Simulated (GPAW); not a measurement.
# The band structure of HfS₂

HfS₂, trigonal, space group P3̄m1 (No. 164), with a = 3.640 Å and c = 6.056 Å. The plot shows bands computed with PBE in GPAW (a plane-wave cutoff of 450 eV). Dots are the computed points. Zero is the top of the valence band.

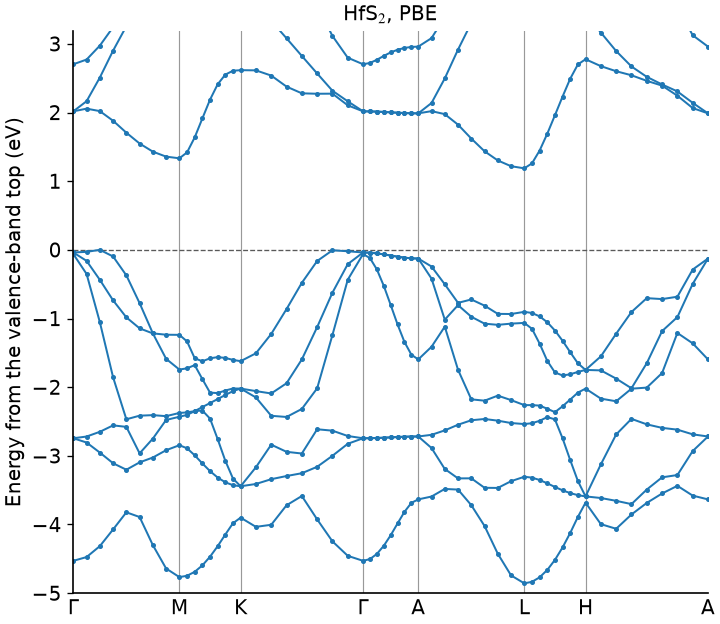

**Where on the path is the highest filled state?** Between Γ and M (about 25 % of the way from Γ). Another maximum, between Γ and K (about 25 % of the way from Γ), lies only 7 meV lower.

**Where does the lowest empty state lie?** At L.

**Is the gap on this path direct, and how large is it?** Indirect, 1.19 eV; the smallest vertical gap is 1.98 eV.

Gaps from PBE tend to fall short of measured ones, often by a third or more. The run leaves out spin–orbit coupling, which for Hf splits and shifts bands noticeably.

Wall times in the study that this comes from, which may hold more runs than are used here (GPAW, PBE, HfS2, 3 atoms, cutoff 450 eV), all on 8 MPI ranks of Arm Neoverse V2, shared host:

| run | k-mesh | wall time |
| --- | --- | --- |
| SCF | 6×6×4 | 4.2 s |
| bands | – | 6.7 s |

Each time is that of one step. Some steps read the files of earlier runs, which need not all be listed here.
